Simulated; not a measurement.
# C (110): a search for reconstruction, part 2 of 3

This session takes C and sets out to test whether the (110) surface reconstructs in a wider cell.

DFT PBEsol, scalar-relativistic, plane waves, PAW.

## Step 4: Upper atoms moved at random, then relaxed

The upper atoms of the relaxed slab are moved at random to break the symmetry.

input.yaml

```yaml
crystal:
  lattice:
    - [7.7360835978, 0.0, 0.0]
    - [-1.5631267545, 3.9617361875, 0.0]
    - [0.0, 0.0, 22.3767307536]
  atoms:
    - { symbol: C, position: [0.2500405969, 0.333360398, 0.3351696046] }
    - { symbol: C, position: [0.7500405969, 0.333360398, 0.3351696046] }
    - { symbol: C, position: [0.2499594031, 0.666639602, 0.3351696046] }
    - { symbol: C, position: [0.7499594031, 0.666639602, 0.3351696046] }
    - { symbol: C, position: [0.2500405969, 0.833360398, 0.3901130698] }
    - { symbol: C, position: [0.7500405969, 0.833360398, 0.3901130698] }
    - { symbol: C, position: [0.2499594031, 0.166639602, 0.3901130698] }
    - { symbol: C, position: [0.7499594031, 0.166639602, 0.3901130698] }
    - { symbol: C, position: [0.2500405969, 0.333360398, 0.4450565349] }
    - { symbol: C, position: [0.7500405969, 0.333360398, 0.4450565349] }
    - { symbol: C, position: [0.2499594031, 0.666639602, 0.4450565349] }
    - { symbol: C, position: [0.7499594031, 0.666639602, 0.4450565349] }
    - { symbol: C, position: [0.2442434089, 0.8347587729, 0.5027348436] }
    - { symbol: C, position: [0.75352997, 0.8372799996, 0.4966239656] }
    - { symbol: C, position: [0.2492958377, 0.1499910724, 0.5023725582] }
    - { symbol: C, position: [0.752492888, 0.1635507228, 0.4991082257] }
    - { symbol: C, position: [0.256525409, 0.3686809685, 0.5534999963] }
    - { symbol: C, position: [0.738055724, 0.3324953186, 0.553833703] }
    - { symbol: C, position: [0.2531998078, 0.6720362081, 0.5534397456] }
    - { symbol: C, position: [0.7530249848, 0.6742798519, 0.554614078] }
    - { symbol: C, position: [0.2330914238, 0.7802624429, 0.5928347914] }
    - { symbol: C, position: [0.7246812807, 0.7806740821, 0.6060589029] }
    - { symbol: C, position: [0.2473854162, 0.2393243364, 0.5954742325] }
    - { symbol: C, position: [0.7306421105, 0.077625252, 0.6016932936] }
    - { symbol: C, position: [0.2493754482, 0.4263622373, 0.6680724474] }
    - { symbol: C, position: [0.7143640893, 0.3473048261, 0.663557881] }
    - { symbol: C, position: [0.3096749684, 0.6304063052, 0.6529221783] }
    - { symbol: C, position: [0.7217163992, 0.6495694202, 0.6482343177] }
basis:
  ecutwfc: 420
kpoints:
  mp_grid: { grid: [5, 9, 1] }
hamiltonian:
  xc: pbesol
scf:
  occupations: { method: gaussian, width: 0.05 }
output:
  forces: true
  eigenvalues: true
  write_density: true
  write_potential: true
  elf: true
  volumetric_format: npy
relax:
  adjacent_minimum: "off"
  f_tol: 0.02
  max_steps: 90
  constraints: [{ sites: [0, 1, 2, 3, 4, 5, 6, 7, 8, 9, 10, 11] }]
efield:
  axis: 3
  dipole_correction: true
  ramp_width: 0.04
```

Command:

```bash
$ dft run input.yaml --threads 4 --pin off --max-ram 10240MiB --backend cpu --events-out ev --progress --plain --runs-dir out
```

Log:

```text
Warning: RAYON_NUM_THREADS=4 ignored (pool sized by the plan → 4); use --threads N
Engine: dft, aarch64-unknown-linux-gnu
Pseudopotentials: kind: paw
Pseudopotential: C, paw, valence charge 4, recommended cutoff 420 eV (normal), C.paw
Functional definition: PBEsol
  exchange = pbesol_x
  correlation = pbesol_c
Crystal: 28 atoms, lattice volume = 685.809 Å³
Basis set: ecut = 420 eV, 13363 PW (Γ), exchange–correlation on 108×60×300 points (8 copies of the dense FFT grid, shifted against one another)
Bands: 84, of which v1, the nominal top of the filled ones, is band 56 counted from 1 (55 counted from 0)
Symmetry: 1 space group operations
Space group: P1 (ITA 1), of the structure as read, at distance tolerance 8.8e-5 Å
k-points: 23 of 45 (time reversal used)
Non-local potential: C, projectors of the file, l = 0: 2, l = 1: 2, l = 2: 1
PAW form: soft (Blöchl's): semilocal exchange-correlation on the pseudo side does not see the compensation charge
PAW frozen core: C, regenerated for the run's functional, and the local potential with it (the file was generated under x = pbe(κ = 0.804, μ = 0.2195149727645171), c = pbe(β = 0.06672455060314922))
PAW one-centre angular grid: C, 110 points (default); XC on 64 Gauss nodes
Initial density: superposition of atomic densities (neutral atoms: chi_scale 0, normalization atom), corrected by the library's trained network
Initial wavefunctions: pseudopotential atomic-orbital guess
Functional: x = pbesol(κ = 0.804, μ = 0.12345679012345678), c = pbesol(β = 0.046)
SCF iter   1: F=—  HF=-6851.820433 eV  |F-HF|=—  |Δ(HF+E_count)|=         —  Δρ=1.41e-2  dr2=1.58e0  ethr=1.77e-3  p=0.011 e·Å  D=3.02e-3 V/Å  ΔV_dip=-0.07 eV  dr2_dipole=2.43e-1  V_vac-E_F(+/−)=6.38/6.44 eV  ⟨swp⟩=10.5  Hψ=11513  notcnv=0  defer=334
efield: sawtooth ramp at fractional position 0.9816 (placed from the atoms, in the widest stretch of the axis that holds none; the zero of the levels goes with the place), width 0.0400; the density the first Hamiltonian is built on has a dipole p = 0.011 e·Å; the dipole correction subtracts the counter field D = 3.02e-3 V/Å, which shifts the + side's vacuum level by -0.07 eV against the − side's; the planar-averaged density in the ramp window peaks in size at 1.3e-4 e/Å³
preconditioner: auto → LDOS  [metal: Δε(μ)=0.028 eV  Ē_g=13.591 eV  σ=0.050 eV  W_gap=0.29  n_scr=100 (ndim 8)  ℏωp=15.0 eV  f_vac=0.547  D(μ)=3.34/eV (n_scr^D=12)  β→1.0]
SCF iter   2: F=—  HF=-6852.172651 eV  |F-HF|=—  |Δ(HF+E_count)|=   3.52e-1  Δρ=1.66e-2  dr2=2.97e0  ethr=1.41e-3  p=-0.109 e·Å  D=-2.87e-2 V/Å  ΔV_dip=0.64 eV  dr2_dipole=1.71e-1  V_vac-E_F(+/−)=6.91/6.26 eV  ⟨swp⟩=2.9  Hψ=3801  notcnv=0  defer=454
SCF iter   3: F=—  HF=-6851.565739 eV  |F-HF|=—  |Δ(HF+E_count)|=   6.07e-1  Δρ=1.99e-3  dr2=3.90e-2  ethr=1.41e-3  p=-0.072 e·Å  D=-1.89e-2 V/Å  ΔV_dip=0.42 eV  dr2_dipole=2.87e-3  V_vac-E_F(+/−)=6.75/6.32 eV  ⟨swp⟩=3.0  Hψ=2883  notcnv=0  defer=454
SCF iter   4: F=—  HF=-6851.566873 eV  |F-HF|=—  |Δ(HF+E_count)|=   1.13e-3  Δρ=1.16e-3  dr2=1.25e-2  ethr=3.48e-5  p=-0.089 e·Å  D=-2.35e-2 V/Å  ΔV_dip=0.53 eV  dr2_dipole=1.08e-4  V_vac-E_F(+/−)=6.85/6.33 eV  ⟨swp⟩=2.0  Hψ=3464  notcnv=0  defer=454
SCF iter   5: F=—  HF=-6851.565794 eV  |F-HF|=—  |Δ(HF+E_count)|=   1.08e-3  Δρ=4.99e-4  dr2=2.72e-3  ethr=1.12e-5  p=-0.091 e·Å  D=-2.40e-2 V/Å  ΔV_dip=0.54 eV  dr2_dipole=5.62e-5  V_vac-E_F(+/−)=6.87/6.33 eV  ⟨swp⟩=2.0  Hψ=2408  notcnv=0  defer=454
SCF iter   6: F=—  HF=-6851.565314 eV  |F-HF|=—  |Δ(HF+E_count)|=   4.80e-4  Δρ=1.64e-4  dr2=3.73e-4  ethr=2.43e-6  p=-0.088 e·Å  D=-2.33e-2 V/Å  ΔV_dip=0.52 eV  dr2_dipole=6.62e-7  V_vac-E_F(+/−)=6.86/6.34 eV  ⟨swp⟩=2.0  Hψ=1727  notcnv=0  defer=454
SCF iter   7: F=—  HF=-6851.565362 eV  |F-HF|=—  |Δ(HF+E_count)|=   4.85e-5  Δρ=8.91e-5  dr2=1.33e-4  ethr=3.33e-7  p=-0.087 e·Å  D=-2.31e-2 V/Å  ΔV_dip=0.52 eV  dr2_dipole=8.44e-7  V_vac-E_F(+/−)=6.86/6.35 eV  ⟨swp⟩=2.1  Hψ=2108  notcnv=0  defer=454
SCF iter   8: F=—  HF=-6851.565362 eV  |F-HF|=—  |Δ(HF+E_count)|=   1.93e-7  Δρ=6.60e-5  dr2=5.85e-5  ethr=1.19e-7  p=-0.087 e·Å  D=-2.29e-2 V/Å  ΔV_dip=0.51 eV  dr2_dipole=8.55e-7  V_vac-E_F(+/−)=6.87/6.35 eV  ⟨swp⟩=2.0  Hψ=2261  notcnv=0  defer=454
SCF iter   9: F=—  HF=-6851.565357 eV  |F-HF|=—  |Δ(HF+E_count)|=   5.42e-6  Δρ=2.95e-5  dr2=1.13e-5  ethr=5.23e-8  p=-0.086 e·Å  D=-2.27e-2 V/Å  ΔV_dip=0.51 eV  dr2_dipole=1.09e-7  V_vac-E_F(+/−)=6.87/6.36 eV  ⟨swp⟩=2.0  Hψ=2292  notcnv=0  defer=454
SCF iter  10: F=-6851.565359 eV  HF=-6851.565358 eV  |F-HF|=1.33e-6  |Δ(HF+E_count)|=   1.18e-6  Δρ=1.36e-5  dr2=1.83e-6  ethr=8.93e-9  p=-0.086 e·Å  D=-2.27e-2 V/Å  ΔV_dip=0.51 eV  dr2_dipole=2.00e-8  V_vac-E_F(+/−)=6.87/6.36 eV  ⟨swp⟩=30.6  Hψ=21399  notcnv=0
SCF 1 converged in 10 iterations: F = -6851.565359 eV  dr2 = 1.83e-6
relax step   1: F+E_penalty+E_count = -6851.56535927 eV  Δ(F+E_penalty+E_count) = +0.000e0 eV  max|allowed force component| = 8.499e1 eV/Å  Δτ_max = 0.0000 Å  (10 SCF iters, dr2 threshold 1.00e-5 eV, accepted)
[... from here on, the SCF cycles and remarks between the steps are left out ...]
relax step   2: F+E_penalty+E_count = -6878.17925193 eV  Δ(F+E_penalty+E_count) = -2.661e1 eV  max|allowed force component| = 1.240e1 eV/Å  Δτ_max = 0.1947 Å  (11 SCF iters, dr2 threshold 1.00e-4 eV, accepted)
relax step   3: F+E_penalty+E_count = -6884.42788879 eV  Δ(F+E_penalty+E_count) = -6.249e0 eV  max|allowed force component| = 5.714e0 eV/Å  Δτ_max = 0.1978 Å  (8 SCF iters, dr2 threshold 1.00e-4 eV, accepted)
relax step   4: F+E_penalty+E_count = -6886.65221123 eV  Δ(F+E_penalty+E_count) = -2.224e0 eV  max|allowed force component| = 4.384e0 eV/Å  Δτ_max = 0.2000 Å  (7 SCF iters, dr2 threshold 1.00e-4 eV, accepted)
relax step   5: F+E_penalty+E_count = -6886.97285660 eV  Δ(F+E_penalty+E_count) = -3.206e-1 eV  max|allowed force component| = 9.484e-1 eV/Å  Δτ_max = 0.2000 Å  (6 SCF iters, dr2 threshold 1.00e-4 eV, accepted)
relax step   6: F+E_penalty+E_count = -6887.19628077 eV  Δ(F+E_penalty+E_count) = -2.234e-1 eV  max|allowed force component| = 4.741e-1 eV/Å  Δτ_max = 0.1834 Å  (7 SCF iters, dr2 threshold 5.62e-5 eV, accepted)
relax step   7: F+E_penalty+E_count = -6887.20331396 eV  Δ(F+E_penalty+E_count) = -7.033e-3 eV  max|allowed force component| = 4.509e-1 eV/Å  Δτ_max = 0.0436 Å  (5 SCF iters, dr2 threshold 1.40e-5 eV, accepted)
relax step   8: F+E_penalty+E_count = -6887.20771386 eV  Δ(F+E_penalty+E_count) = -4.400e-3 eV  max|allowed force component| = 5.676e-2 eV/Å  Δτ_max = 0.0172 Å  (5 SCF iters, dr2 threshold 5.08e-5 eV, accepted)
relax step   9: F+E_penalty+E_count = -6887.20805904 eV  Δ(F+E_penalty+E_count) = -3.452e-4 eV  max|allowed force component| = 1.037e-2 eV/Å  Δτ_max = 0.0079 Å  (6 SCF iters, accepted)
WARN: The output density's exchange-correlation potential varies sharply where the density is thin. Do not read a vacuum level from v_tot or v_xc, or from such a field of the output density. On a cell that repeats whose density bears no net charge and no dipole along the vacuum's axis use v_es (v_loc + v_h of the components); under efield.dipole_correction with no amplitude use v_es + v_field, which holds any external_charges[].barrier, or the levels of the report's work_function block, which leave it out; under a non-zero efield.amplitude the vacuum is tilted and has no level; on a cell that repeats and bears such a dipole with no correction it is tilted too, and efield.dipole_correction with no amplitude gives each side of its ramp a level where efield: is served; in a cell that repeats whose density bears a net charge (total_charge, or a fill off its count) it is curved and has none; of a slab under crystal.periodic whose density bears no net charge use v_es, which has a level on each side, short of where the two are joined; of another it falls or rises all the way out and has none; of a slab beside external_charges read slab_vacuum_level instead, which it has where they leave it neutral. The grid or the basis barely resolves most such structure, and the values can differ between equally converged runs; as a rule a tighter scf.convergence.dr2_threshold does not remove it. Where the density itself ripples (under the LDA too) a higher basis.ecutwfc lessens it. The files hold the spikes' plane waves up to the density's cutoff. Files: v_tot_of_output_density and the like, and their columns of v_z.tsv (output.write_potential); v_xc_of_output_density and the like, and their columns of v_comp_z.tsv (output.write_potential_components). Measured: with its Gaussian average of σ = 0.25 Å subtracted twice, the exchange-correlation potential is over 0.1 eV at 124 of the grid points where the equally averaged density (valence and model cores) is under 1e-3 e/Å³, and 0.201 eV at the most among them, at an averaged density of 3.8e-8 e/Å³. The input density's (outcome.potential() and, of a run that writes arrays, v_tot and v_xc) is over 0.1 eV, so measured, at 65 points of its own thin density, 0.148 eV at the most. See output.write_potential in the manual, Limitations
SCF converged after 6 iterations
Free energy (F): -6887.208059 eV
Harris-Foulkes:  -6887.208059 eV  (|F-HF|=3.38e-8)
Internal energy: -6887.199946 eV  (E = F + TS)
E sigma→0 (E₀):  -6887.204003 eV
Entropy (-TS):   -0.008113 eV (-0.290 meV/atom)
Fermi energy:    -1.566688 eV
Dipole field:    D = 0.033118 V/Å  (p = 0.125520 e·Å, saw-weighted, corrected)
Work function:   Φ+ = 5.6286 eV   Φ− = 6.3697 eV
Levels:          The Fermi level and band energies are counted from a zero that moves with the ramp; work functions are not
--- Per-component energies (eV) ---
  E_band       = -1084.199261
  E_kinetic    = 2507.145232
  E_local      = -57423.987707  (includes V_loc(G=0)·N_el)
  E_nonlocal   = 769.030303
  E_hartree    = 27443.586206
  E_xc         = -1314.586971
  E_vxc        = -1632.133910  (∫ρ·V_xc dr)
  E_paw        = -2671.143658  (= ΣΔE_a)
  E_vpaw       = -191.612659  (= ΣTr[D̂ρ^β])
  E_aug_tail   = 0.000228  (compensation charges beyond the density's cutoff)
  E_efield     = 0.002079  (sawtooth field / dipole correction)
  E_vefield    = 0.191213  (∫n·V_field dr)
  E_ewald      = 23802.163526
  E_core_change = 0.590814  (= ΣΔE_core)
  E_smearing   = -0.008113  (= −TS)
  E_closure    = -0.000000  (closes the sum)
  Σ components = -6887.208059   (vs F -6887.208059, Δ=0.00e0)
--- Forces (eV/Å), atoms counted from 1 ---
  atom   1  C     -2.70070803     6.83352261     1.28592297
  atom   2  C     -2.70069390     6.83351990     1.28596630
  atom   3  C      2.70114653    -6.83337160     1.28609388
  atom   4  C      2.70113406    -6.83335531     1.28616414
  atom   5  C     -0.15701183     0.40307487    -1.16012209
  atom   6  C     -0.15686601     0.40337981    -1.15964434
  atom   7  C      0.15953468    -0.40233354    -1.15891106
  atom   8  C      0.15948071    -0.40221440    -1.15928663
  atom   9  C     -0.22283741     0.55014258    -0.12338765
  atom  10  C     -0.22248954     0.54940440    -0.12576360
  atom  11  C      0.21828413    -0.55045937    -0.12910599
  atom  12  C      0.21801760    -0.55097580    -0.12519855
  atom  13  C      0.00010158    -0.00587667     0.00691564
  atom  14  C     -0.00008454     0.00142641    -0.00041574
  atom  15  C      0.00306719    -0.00571507    -0.00554099
  atom  16  C      0.00081046    -0.00136055     0.00079217
  atom  17  C     -0.00222940     0.00637269     0.00010480
  atom  18  C     -0.00021748     0.00149893     0.00294476
  atom  19  C      0.00035846    -0.00020910     0.00547257
  atom  20  C     -0.00039759    -0.00026182    -0.00098372
  atom  21  C     -0.00806949     0.01037391    -0.00029276
  atom  22  C     -0.00578848     0.00451037     0.00204947
  atom  23  C      0.00872858    -0.00465188     0.00071599
  atom  24  C      0.00613030    -0.00874005    -0.00424727
  atom  25  C      0.00208257     0.00802998    -0.00587520
  atom  26  C      0.00048952     0.00176995    -0.00193429
  atom  27  C     -0.00292528    -0.00892226    -0.00197992
  atom  28  C      0.00067913     0.00153187    -0.00048320
  max |Σ_I F_I| component: 2.74e-4 eV/Å
--- Band table (eV; the first three rows and the last of 23) ---
  k-point 0: bands = ["-20.3941", "-20.2260", "-19.4040", "-19.2460", "-17.8139", "-17.6690", "-15.7579", "-15.6382", "-15.0534", "-14.9935", "-14.3472", "-14.3335", "-14.1708", "-14.1160", "-13.8459", "-13.8349", "-13.3011", "-13.2913", "-12.6813", "-12.6326", "-10.8314", "-10.8207", "-10.5918", "-10.5500", "-10.4870", "-10.4744", "-9.0309", "-8.8184", "-8.7841", "-8.5772", "-8.5750", "-8.1027", "-8.0684", "-7.9371", "-7.6888", "-6.8491", "-6.8348", "-6.6615", "-6.2672", "-5.5417", "-5.5181", "-5.2945", "-5.2514", "-5.0835", "-4.1090", "-3.4964", "-3.2701", "-3.2027", "-3.0996", "-2.9105", "-2.7306", "-2.6938", "-2.0134", "-1.9364", "-1.5546", "-1.3095", "-0.2700", "-0.2080", "-0.1898", "-0.1730", "-0.1438", "0.2702", "0.4079", "0.5376", "0.6379", "0.7048", "2.2738", "2.6951", "3.0085", "3.7347", "4.1842", "4.5164", "4.9854", "5.0572", "5.4416", "5.9544", "5.9679", "6.3229", "6.5459", "6.7366", "7.1785", "7.4744", "7.4780", "7.4824"]
[... 3 lines left out ...]
--- Relaxed structure (9 steps of the walk, 9 accepted, 0 SCFs on fresh bases) ---
  F+E_penalty+E_count = -6887.20805904 eV   max|allowed force component| = 1.037e-2 eV/Å
  atoms:
    - { symbol: C, position: [0.2500405969, 0.33336039799999995, 0.3351696046] }
    - { symbol: C, position: [0.7500405969000001, 0.33336039799999995, 0.3351696046] }
    - { symbol: C, position: [0.2499594031, 0.6666396019999999, 0.3351696046] }
    - { symbol: C, position: [0.7499594031000001, 0.6666396019999999, 0.3351696046] }
    - { symbol: C, position: [0.2500405969, 0.8333603979999998, 0.3901130698] }
    - { symbol: C, position: [0.7500405969, 0.8333603979999998, 0.3901130698] }
    - { symbol: C, position: [0.2499594031, 0.16663960199999997, 0.3901130698] }
    - { symbol: C, position: [0.7499594031, 0.16663960199999997, 0.3901130698] }
    - { symbol: C, position: [0.2500405969, 0.33336039799999995, 0.4450565349] }
    - { symbol: C, position: [0.7500405969000001, 0.33336039799999995, 0.4450565349] }
    - { symbol: C, position: [0.2499594031, 0.6666396019999999, 0.4450565349] }
    - { symbol: C, position: [0.7499594031000001, 0.6666396019999999, 0.4450565349] }
    - { symbol: C, position: [0.24994131153692695, 0.8342029592646061, 0.5000194332353854] }
    - { symbol: C, position: [0.7499095251714215, 0.8341613543338658, 0.500026239609948] }
    - { symbol: C, position: [0.24971907731979656, 0.1656052717630674, 0.5000297907577838] }
    - { symbol: C, position: [0.7497092606622, 0.16558746662803267, 0.5000259812180222] }
    - { symbol: C, position: [0.24950407400754251, 0.33342745516199324, 0.5549567195794486] }
    - { symbol: C, position: [0.7494683717607408, 0.33347036549218695, 0.554951562001582] }
    - { symbol: C, position: [0.2496100847472036, 0.665866495040291, 0.5549426530084369] }
    - { symbol: C, position: [0.7495568842710164, 0.6658840509811154, 0.554951931287809] }
    - { symbol: C, position: [0.24937853969377216, 0.8362006511839166, 0.6100112983923235] }
    - { symbol: C, position: [0.7492013644505554, 0.8362004824251948, 0.610011376969912] }
    - { symbol: C, position: [0.24913122405694724, 0.1626322550600815, 0.6100189354740077] }
    - { symbol: C, position: [0.749042087819064, 0.16267667469336594, 0.6100191575874702] }
    - { symbol: C, position: [0.24906556383156586, 0.35407539907569713, 0.6602559204194183] }
    - { symbol: C, position: [0.7488521095331401, 0.3540414850260909, 0.6602481384426677] }
    - { symbol: C, position: [0.24901075413960996, 0.6444176602018148, 0.6602323276789017] }
    - { symbol: C, position: [0.748538576277274, 0.6441883001181397, 0.66022808729034] }
```

Wall time 9.4 min (4 threads of Arm Neoverse V1, shared host); peak memory 2 GiB.

The steps of the relaxation:

```csv
step,energy from step 1 (eV/cell),largest force component (eV/Å)
1,0.0000,84.9899
2,-26.6139,12.3959
3,-32.8625,5.7137
4,-35.0869,4.3843
5,-35.4075,0.9484
6,-35.6309,0.4741
7,-35.6380,0.4509
8,-35.6424,0.0568
9,-35.6427,0.0104
```

Step 1 is the start.

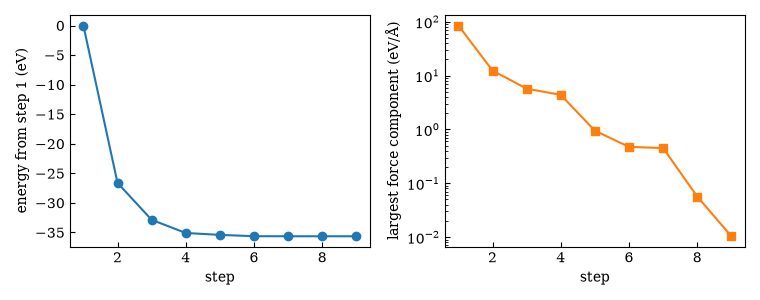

Energy and largest force along the relaxation.

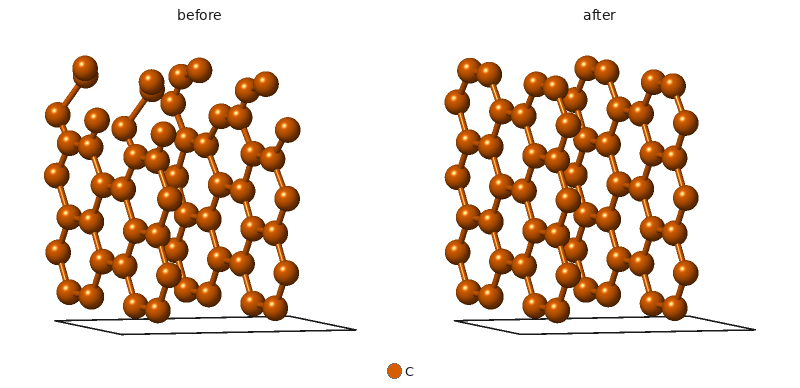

Before and after, at one scale.

This gives work function 5.63 eV (top face), 6.37 eV (bottom face); dipole along +c 0.126 e·Å per cell.

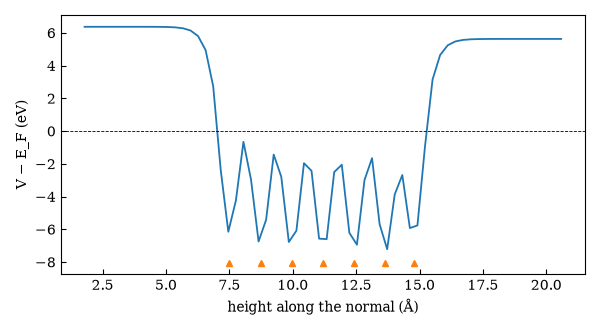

Plane-averaged electrostatic potential energy of an electron across the slab, counted from the Fermi level; triangles mark the atomic planes. The flat parts are the vacuum levels.

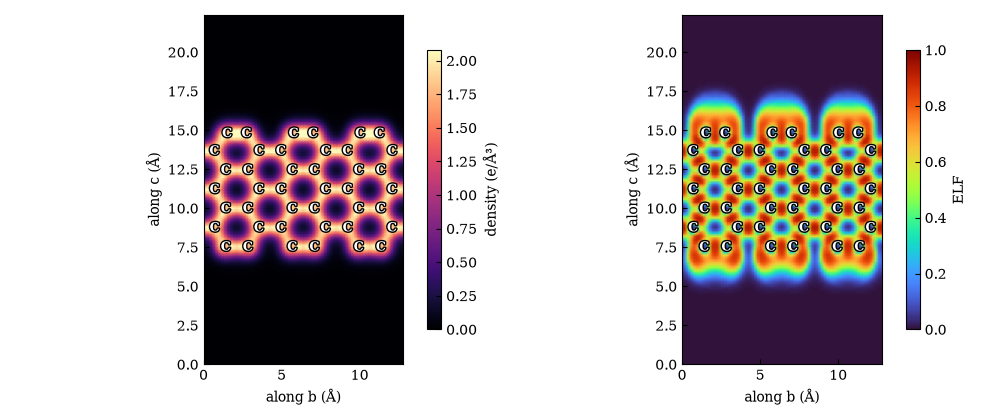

Density (left) and ELF (right) in a lattice plane of the grid's cell (edges 4.26 and 22.38 Å, at 0.249 of the third edge), which holds C. Only atoms in the plane are labelled; the density scale stops at 2.08 e/Å³. Both are smooth fields of the valence electrons: close to the nuclei they are not physical.

The highest ELF values outside the cores: 0.93 on the C–C line, 0.7 Å from C; 0.87 beside C, off the lines to its neighbours, 0.8 Å from C.

[end of part 2 of 3]
